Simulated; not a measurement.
## Optical spectrum of Ba, level by level

How far do the settings move the optical read-outs of Ba? The cell comes from an older database entry, whose edges can differ from later determinations, mostly by under a per cent.

Method: DFT, PBE, plane-wave PAW, default files, scalar-relativistic, independent-particle optical response without local fields.

The database entry behind the starting cell differs from later determinations by our own check (0.1 to 0.3 % short, probably kX units), so it need not match the best structure at ambient conditions.

**1. Set-up**

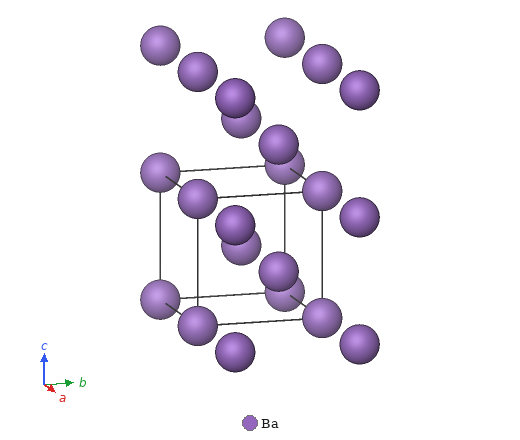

Start, viewed slightly off an axis; barium purple. 2×1×2 cells are drawn. This picture shows the conventional cell, with its axes. Some periodic images of atoms are drawn too.

Structure file:

```cif
data_structure
_symmetry_space_group_name_H-M 'P 1'
_symmetry_Int_Tables_number 1
_cell_length_a 4.3414
_cell_length_b 4.3414
_cell_length_c 4.3414
_cell_angle_alpha 109.471
_cell_angle_beta 109.471
_cell_angle_gamma 109.471
_cell_volume 62.99
loop_
_atom_site_label
_atom_site_type_symbol
_atom_site_fract_x
_atom_site_fract_y
_atom_site_fract_z
_atom_site_occupancy
Ba1 Ba 0.00000 0.00000 0.00000 1
```

**2. Spectrum**

With the density converged, the vertical transitions are summed over the zone.

input.yaml

```yaml
crystal:
  lattice:
    - [-2.5065, 2.5065, 2.5065]
    - [2.5065, -2.5065, 2.5065]
    - [2.5065, 2.5065, -2.5065]
  atoms:
    - { symbol: Ba, position: [0.0, 0.0, 0.0] }
kpoints:
  mp_grid: { grid: [8, 8, 8] }
scf:
  occupations: { method: fermi_dirac, width: 0.05 }
hamiltonian:
  xc: pbe
  pseudopotentials: { kind: paw }
output:
  optics:
    e_range: [0, 20]
    de: 0.05
    sigma: 0.15
    drude_damping: 0.03
    nscf_kmesh: { grid: [10, 10, 10] }
    bands: { spectra_wanted_up_to: 20 }
```

Command:

```console
$ dft run input.yaml --threads 4 --pin off --max-ram 8192MiB --backend cpu --events-out ev --progress --plain --runs-dir out
```

Numbers of over 12 decimals in the logs are rounded to 6 here.

Output:

```text
[...]
Crystal: 1 atoms, lattice volume = 62.989 Å³
Basis set: ecut = 420 eV, 1253 PW (Γ)
Bands: 9, of which v1, the nominal top of the filled ones, is band 5 counted from 1 (4 counted from 0)
[...]
Space group: Im-3m (ITA 229), of the structure as read, at distance tolerance 4.0e-5 Å
k-points: 29 of 512
[...]
preconditioner: auto → none  [insulator: Δε(μ)=0.213 eV  Ē_g=2.784 eV  σ=0.050 eV  W_gap=0.75  n_scr=12 (ndim 8)  ℏωp=6.6 eV  f_vac=0.000  D(μ)=0.86/eV (n_scr^D=0)  ε∞_Penn≈6.6]
[...]
SCF 1 converged in 6 iterations: F = -5949.548877 eV  dr2 = 8.63e-12
[...]
SCF converged after 6 iterations
Free energy (F): -5949.548877 eV
[...]
Fermi energy:    5.816917 eV
[...]
(head of the table of spectra)
# intraband_term = drude
# n_periodic_directions = 3
# eps1_interband_at_0(xx yy zz xy xz yz) = 63.035125 63.035125 63.035125 0.000000 -0.000000 0.000000
# eps1_interband_at_0_completed(xx yy zz) = 63.038923 63.038923 63.038923
# k_sum = mesh_cells
# eps2_relative_error = 0.0022
# drude_weight_relative_error = 0.0052
# eps1_interband_at_0_relative_error = 0.0085
# f_sum_interband_n_eff(xx yy zz) = 9.822014 9.822014 9.822014
# f_sum_interband_n_eff_momentum_only(xx yy zz) = 8.328022 8.328022 8.328022
# fermi_ev = 5.828292
# fermi_mp_grid = 10 10 10
# fermi_mp_shift = 0 0 0
# occupation_method = fermi_dirac
# smearing_width_ev = 5e-2
# drude_damping_ev = 3e-2
# drude_plasma_energy_squared_ev2(xx yy zz xy xz yz) = 7.742909 7.742909 7.742909 0.000000 -0.000000 0.000000
# drude_plasma_energy_ev(xx yy zz) = 2.782608 2.782608 2.782608
# f_sum_intraband_n_eff(xx yy zz) = 0.353714 0.353714 0.353714
# f_sum_n_eff(xx yy zz) = 10.175728 10.175728 10.175728 of n_electrons = 10.000000
```

Wall time 8.5 s (4 threads of Arm Neoverse V1, shared host); peak memory 0.94 GiB.

This step gave:

| Item | Value |
| --- | --- |
| main peak of the optical conductivity above 1 eV, first axis | 14.71 eV |
| centre of weight of the strongest loss peak in the window | 6.736 eV |
| Drude plasma energy, first axis | 2.783 eV |
| bands summed | 39 |
| spectra valid up to | 24.10 eV |
| program's estimate of the k-sum error in Im epsilon | 0.22 % |
| electrons in the f-sum | 10.18 |

Table of Im ε, any direction by photon energy; read off at these points:

```tsv
photon energy (eV)	Im ε, any direction
0.6	38.1
1.0	25.0
2.0	10.3
3.0	2.25
4.0	2.03
5.0	1.29
6.0	0.842
7.0	0.263
8.0	0.167
9.0	0.118
10.0	0.0837
11.0	0.0284
12.0	0.0399
13.0	0.0294
14.0	0.533
14.7	4.56
15.0	3.57
16.0	1.20
17.0	2.26
18.0	2.04
19.0	0.811
20.0	1.16
```

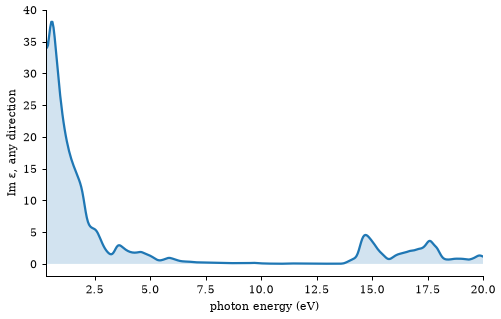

Im ε, any direction against photon energy.

The Im ε, any direction has its highest peak at 0.55 eV.

**3. Functional LDA**

The cell stays as it is, so only the potential changes with the functional.

This step: DFT, LDA, plane-wave PAW, default files, scalar-relativistic, independent-particle optical response without local fields.

input.yaml: that of step 2 with these lines changed.

```diff
@@ -12,3 +12,3 @@
 hamiltonian:
-  xc: pbe
+  xc: lda
   pseudopotentials: { kind: paw }
```

Output:

```text
[...]
Crystal: 1 atoms, lattice volume = 62.989 Å³
Basis set: ecut = 420 eV, 1253 PW (Γ)
Bands: 9, of which v1, the nominal top of the filled ones, is band 5 counted from 1 (4 counted from 0)
[...]
k-points: 29 of 512
[...]
SCF 1 converged in 7 iterations: F = -5779.549138 eV  dr2 = 4.38e-14
[...]
SCF converged after 7 iterations
Free energy (F): -5779.549138 eV
[...]
Fermi energy:    5.588380 eV
[...]
(head of the table of spectra)
# intraband_term = drude
# n_periodic_directions = 3
[...]
# eps1_interband_at_0_completed(xx yy zz) = 64.095975 64.095975 64.095975
# k_sum = mesh_cells
# eps2_relative_error = 0.0022
# drude_weight_relative_error = 0.0061
# eps1_interband_at_0_relative_error = 0.0097
# f_sum_interband_n_eff(xx yy zz) = 9.836662 9.836662 9.836662
# f_sum_interband_n_eff_momentum_only(xx yy zz) = 8.347949 8.347949 8.347949
# fermi_ev = 5.594094
# fermi_mp_grid = 10 10 10
# fermi_mp_shift = 0 0 0
# occupation_method = fermi_dirac
# smearing_width_ev = 5e-2
# drude_damping_ev = 3e-2
[...]
# drude_plasma_energy_ev(xx yy zz) = 2.733335 2.733335 2.733335
# f_sum_intraband_n_eff(xx yy zz) = 0.341298 0.341298 0.341298
# f_sum_n_eff(xx yy zz) = 10.177961 10.177961 10.177961 of n_electrons = 10.000000
```

It took 8.8 s on 4 threads; peak memory 0.94 GiB; 33 s of CPU time.

Read-outs, printed or worked out from the files:

| Property | Result |
| --- | --- |
| main peak of the optical conductivity above 1 eV, first axis | 14.67 eV |
| centre of weight of the strongest loss peak in the window | 6.727 eV |
| Drude plasma energy, first axis | 2.733 eV |
| spectra valid up to | 24.00 eV |

The Im ε has structure finer than the step of the table below, so its rows give means over 1 eV, whole bins alone (the curve runs from 0.3 to 20 eV). Peaks (eV: height): base run 0.6: 38.1; functional LDA 0.6: 40.3.

The runs together. Im ε against photon energy; means over each step:

```tsv
photon energy (eV)	base run	functional LDA
1	26.4	27.5
2	10.2	10.8
3	2.93	2.95
4	2.21	2.11
5	1.24	1.18
6	0.693	0.659
7	0.285	0.270
8	0.163	0.140
9	0.119	0.108
10	0.0946	0.0836
11	0.0408	0.0350
12	0.0424	0.0479
13	0.0263	0.0292
14	0.778	0.912
15	3.29	3.29
16	1.27	1.30
17	2.34	2.46
18	2.04	1.87
19	0.766	0.751
```

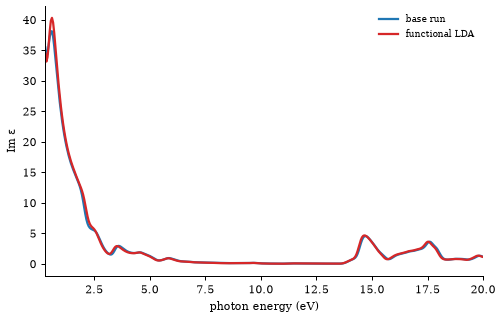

Im ε, plotted against photon energy.

The conductivity's main peak above 1 eV stays at 14.7 eV, the Drude plasma energy along the first axis goes from 2.78 to 2.73 eV and the centre of weight of the strongest loss peak hardly moves (6.736 to 6.727 eV), at about the same cost.

**4. Functional r2SCAN**

r2SCAN is a meta-GGA; through the kinetic-energy density it tends to open gaps somewhat over a GGA.

This step: DFT, r2SCAN, plane-wave PAW, default files, scalar-relativistic, independent-particle optical response without local fields.

input.yaml: that of step 3 with these lines changed.

```diff
@@ -12,3 +12,3 @@
 hamiltonian:
-  xc: lda
+  xc: r2scan
   pseudopotentials: { kind: paw }
```

Output:

```text
[...]
Crystal: 1 atoms, lattice volume = 62.989 Å³
Basis set: ecut = 500 eV, 1553 PW (Γ), exchange–correlation on 128×128×128 points (64 copies of the dense FFT grid, shifted against one another)
Bands: 9, of which v1, the nominal top of the filled ones, is band 5 counted from 1 (4 counted from 0)
[...]
k-points: 29 of 512
[...]
SCF 1 converged in 8 iterations: F = -5964.466349 eV  dr2 = 3.97e-14
[...]
SCF converged after 8 iterations
Free energy (F): -5964.466349 eV
[...]
Fermi energy:    5.886216 eV
[...]
(head of the table of spectra)
# intraband_term = drude
# n_periodic_directions = 3
[...]
# eps1_interband_at_0_completed(xx yy zz) = 56.882286 56.882286 56.882286
# k_sum = mesh_cells
# eps2_relative_error = 0.0058
# drude_weight_relative_error = 0.0058
# eps1_interband_at_0_relative_error = 0.0093
# f_sum_interband_n_eff(xx yy zz) = 10.293344 10.293344 10.293344
# f_sum_interband_n_eff_momentum_only(xx yy zz) = 7.879886 7.879886 7.879886
# fermi_ev = 5.901085
# fermi_mp_grid = 10 10 10
# fermi_mp_shift = 0 0 0
# occupation_method = fermi_dirac
# smearing_width_ev = 5e-2
# drude_damping_ev = 3e-2
[...]
# drude_plasma_energy_ev(xx yy zz) = 3.007644 3.007644 3.007644
# f_sum_intraband_n_eff(xx yy zz) = 0.413239 0.413239 0.413239
# f_sum_n_eff(xx yy zz) = 10.706584 10.706584 10.706584 of n_electrons = 10.000000
```

Wall time 15 s (4 threads); peak memory 0.88 GiB.

Read-outs, printed or worked out from the files:

| Quantity | Value |
| --- | --- |
| main peak of the optical conductivity above 1 eV, first axis | 18.55 eV |
| centre of weight of the strongest loss peak in the window | 7.058 eV |
| Drude plasma energy, first axis | 3.008 eV |
| spectra valid up to | 25.68 eV |
| program's estimate of the k-sum error in Im epsilon | 0.58 % |
| electrons in the f-sum | 10.71 |

The runs together. Table of Im ε by photon energy; read off at these points:

```tsv
photon energy (eV)	base run	functional r2SCAN
0.6	38.1	31.2
2.0	10.3	9.82
4.0	2.03	2.89
6.0	0.842	0.766
8.0	0.167	0.238
10.0	0.0837	0.142
12.0	0.0399	0.0579
14.0	0.533	0.0217
14.7	4.56	0.678
16.0	1.20	2.12
18.0	2.04	2.23
20.0	1.16	0.859
```

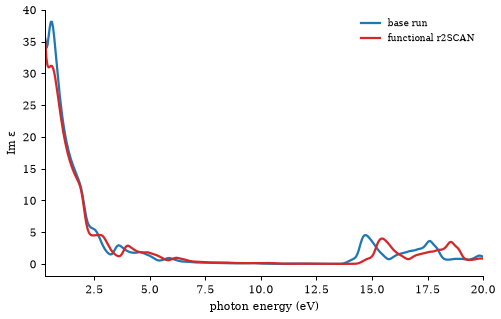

Im ε against photon energy.

The conductivity's main peak above 1 eV, at 14.7 eV before, now lies at 18.6 eV, the Drude plasma energy along the first axis goes from 2.78 to 3.01 eV and the centre of weight of the strongest loss peak goes from 6.74 to 7.06 eV, at 1.8 times the base run's time.

**5. Spin-orbit coupling**

Spin-orbit coupling splits p, d and f bands, most on heavy atoms, and doubles the states to solve for.

This step: DFT, PBE, plane-wave PAW, default files, with spin-orbit coupling, independent-particle optical response without local fields.

input.yaml: that of step 4 with these lines changed.

```diff
@@ -12,4 +12,7 @@
 hamiltonian:
-  xc: r2scan
-  pseudopotentials: { kind: paw }
+  xc: pbe
+  pseudopotentials: { kind: paw_fr }
+magnetization:
+  noncollinear: true
+  spin_orbit: true
 output:
```

Output:

```text
[...]
Crystal: 1 atoms, lattice volume = 62.989 Å³
Basis set: ecut = 420 eV, 1253 PW (Γ)
Bands: 18, of which v1, the nominal top of the filled ones, is band 10 counted from 1 (9 counted from 0)
[...]
k-points: 29 of 512
[...]
SCF 1 converged in 8 iterations: F = -5954.308659 eV  dr2 = 3.37e-13
[...]
SCF converged after 8 iterations
Magnetization: |M| = 0.0000 μB,  M = (+0.0000, +0.0000, +0.0000) μB
[...]
Free energy (F): -5954.308659 eV
[...]
Fermi energy:    5.814921 eV
[...]
(head of the table of spectra)
# intraband_term = drude
# n_periodic_directions = 3
[...]
# eps1_interband_at_0_completed(xx yy zz) = 68.481970 68.481970 68.481970
# k_sum = mesh_cells
# eps2_relative_error = 0.0021
# drude_weight_relative_error = 0.0054
# eps1_interband_at_0_relative_error = 0.0093
# f_sum_interband_n_eff(xx yy zz) = 9.835405 9.835405 9.835405
# f_sum_interband_n_eff_momentum_only(xx yy zz) = 8.321469 8.321469 8.321469
# fermi_ev = 5.824472
# fermi_mp_grid = 10 10 10
# fermi_mp_shift = 0 0 0
# occupation_method = fermi_dirac
# smearing_width_ev = 5e-2
# drude_damping_ev = 3e-2
[...]
# drude_plasma_energy_ev(xx yy zz) = 2.734943 2.734943 2.734943
# f_sum_intraband_n_eff(xx yy zz) = 0.341700 0.341700 0.341700
# f_sum_n_eff(xx yy zz) = 10.177105 10.177105 10.177105 of n_electrons = 10.000000
```

It took 84 s on 4 threads; peak memory 1.8 GiB.

Read-outs, printed or worked out from the files:

| Property | Result |
| --- | --- |
| main peak of the optical conductivity above 1 eV, first axis | 17.02 eV |
| centre of weight of the strongest loss peak in the window | 6.733 eV |
| Drude plasma energy, first axis | 2.735 eV |
| bands summed | 78 |
| spectra valid up to | 24.12 eV |
| program's estimate of the k-sum error in Im epsilon | 0.21 % |
| electrons in the f-sum | 10.18 |

The runs together. The Im ε by photon energy; read off at these points:

```tsv
photon energy (eV)	base run	spin-orbit coupling
0.6	38.1	38.1
1.0	25.0	25.1
2.0	10.3	10.2
3.0	2.25	2.28
4.0	2.03	2.04
5.0	1.29	1.32
6.0	0.842	0.861
7.0	0.263	0.271
8.0	0.167	0.175
9.0	0.118	0.120
10.0	0.0837	0.0877
11.0	0.0284	0.0278
12.0	0.0399	0.0405
13.0	0.0294	0.0369
14.0	0.533	2.99
14.7	4.56	1.40
15.0	3.57	0.651
16.0	1.20	2.49
17.0	2.26	3.14
18.0	2.04	1.01
19.0	0.811	1.89
20.0	1.16	0.797
```

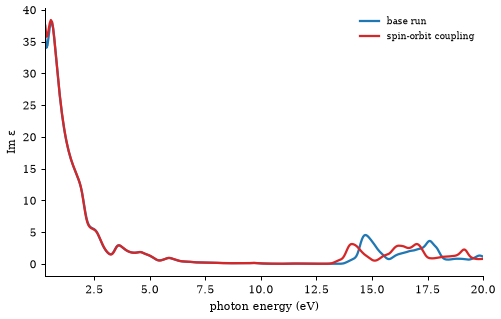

Im ε, plotted against photon energy.

The conductivity's main peak above 1 eV, at 14.7 eV before, now lies at 17.0 eV, the Drude plasma energy along the first axis goes from 2.78 to 2.73 eV and the centre of weight of the strongest loss peak hardly moves (6.736 to 6.733 eV), at 9.9 times the base run's time.

**6. Cost and result**

Times are for 4 threads of Arm Neoverse V1, shared host. Results by setting:

```tsv
no.	run	Drude plasma energy, first axis (eV)	main peak of the optical conductivity above 1 eV, first axis (eV)	centre of weight of the strongest loss peak in the window (eV)	time	memory (GiB)
1	spectrum	2.783	14.71	6.736	8.5 s	0.94
2	functional LDA	2.733	14.67	6.727	8.8 s	0.94
3	functional r2SCAN	3.008	18.55	7.058	15 s	0.88
4	spin-orbit coupling	2.735	17.02	6.733	84 s	1.8
```

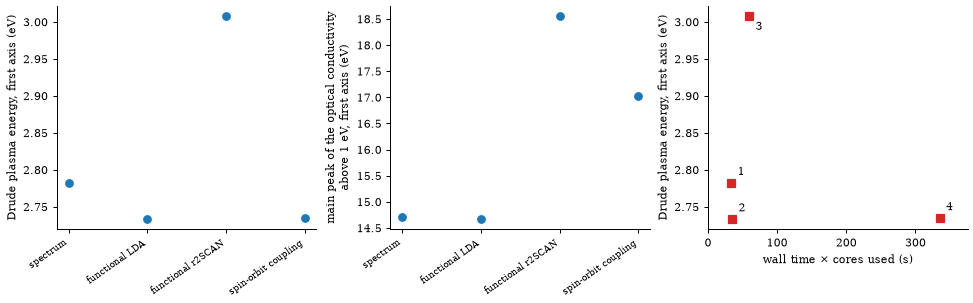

The series as plots; the last panel sets the first result against cost, with the runs numbered as in the table.

**7. Summary of results**

| Property | Result |
| --- | --- |
| main peak of the optical conductivity above 1 eV, first axis | 14.7 eV |
| Drude plasma energy, first axis | 2.78 eV |
| centre of weight of the strongest loss peak in the window, first axis | 6.74 eV |

What this shows: The Drude plasma energy along the first axis moves most in “functional r2SCAN” (+8 %), “functional LDA” (-2 %) and “spin-orbit coupling” (-2 %). Along x the bare Drude plasma energy is 2.8 eV; Re ε first rises through zero at 6.60 eV, higher, since interband strength adds to the carriers'. Across the runs of step 6 the Drude plasma energy, first axis runs from 2.73 eV (functional LDA) to 3.01 eV (functional r2SCAN), while the wall time spans a factor of 9.9. In the base run ε includes the program's bounded estimate of what the bands above those summed add. The carriers' damping of 0.03 eV is typed, not computed; at 0.8 eV the carriers give 1 % of Im ε along the first axis; the rest comes from the sum over bands, which at low energy also holds close bands and the noise of the mesh. Spin-orbit coupling is left out of the base run although heavy atoms are present. The Fermi-Dirac width of 0.05 eV acts as an electron temperature of 580 K in the carriers' term.

[Logs are printed without paths, hosts, clocks, repeated set-up lines and the standing remarks that a program may print on its own settings, such as how far it seeks lower states.]

[Hosts, paths, dates, database ids (printed as entryN), source tags and the programs' standing remarks are cut or masked in the printed files.]
